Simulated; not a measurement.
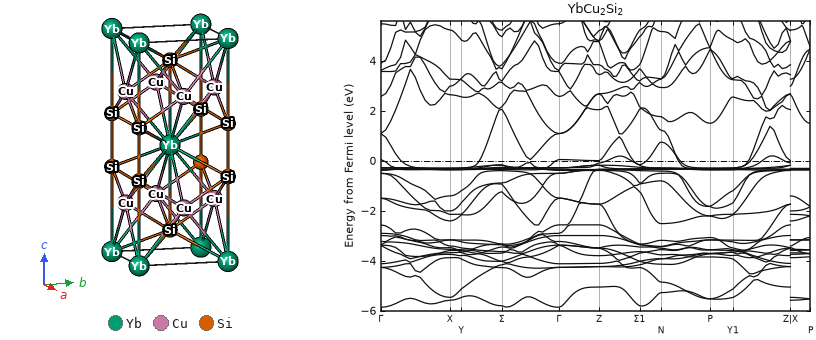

Band structure, beside the structure. Energies are counted from the Fermi level.

The material is YbCu2Si2, space group I4/mmm (No. 139), 5 atoms in the primitive cell; a = 4.037 Å, c = 9.803 Å (tetragonal axes).

Method: PBEsol, built-in PAW, collinear spin, ferromagnetic start that ends with little or no moment, no spin-orbit coupling, 9×9×9 k mesh, 420 eV cutoff, Fermi-Dirac smearing of 0.05 eV.

**Does this material conduct, going by its bands?**

A metal: bands cross the Fermi level along this path.

**Are there flat bands near the Fermi level?**

4 bands within 1.5 eV of the Fermi level are narrower than 0.3 eV along the path; they lie between −0.4 and −0.2 eV and signal localised states.

Spin-orbit coupling is left out, which matters for Yb. The PAW data sets were made with another functional. The k mesh is thin for a metal, so its Fermi level is uncertain. Semilocal functionals put the filled 4f levels of Yb too high. The cell is at −5 GPa in this functional. The cell comes from a database of computed structures, and whether it is the stable form of this composition wasn't checked. Bands are joined in order of energy, so crossings between the computed points show as kinks or gaps. In reduced coordinates of the cell that was run, X is (0.5, −0.5, 0), Y is (0.5, −0.5, 0.085), Σ is (0.292, −0.292, 0.292), Z is (0.5, 0.5, −0.5), Σ1 is (0.708, 0.292, −0.292), N is (0.5, 0, 0), P is (0.75, −0.25, −0.25) and Y1 is (0.915, 0.085, −0.5).

Run time: the PBEsol band structure behind this (5 atoms in its input) needed 61 s of wall time on 2 threads of Arm Neoverse V2, with a peak memory of 0.75 GiB. The command was `dft run input.yaml --threads 2 --pin off --max-ram 5632MiB --backend cpu --events-out ev --progress --plain --runs-dir out`. The host was shared, so the time is rough. The program was a development build.
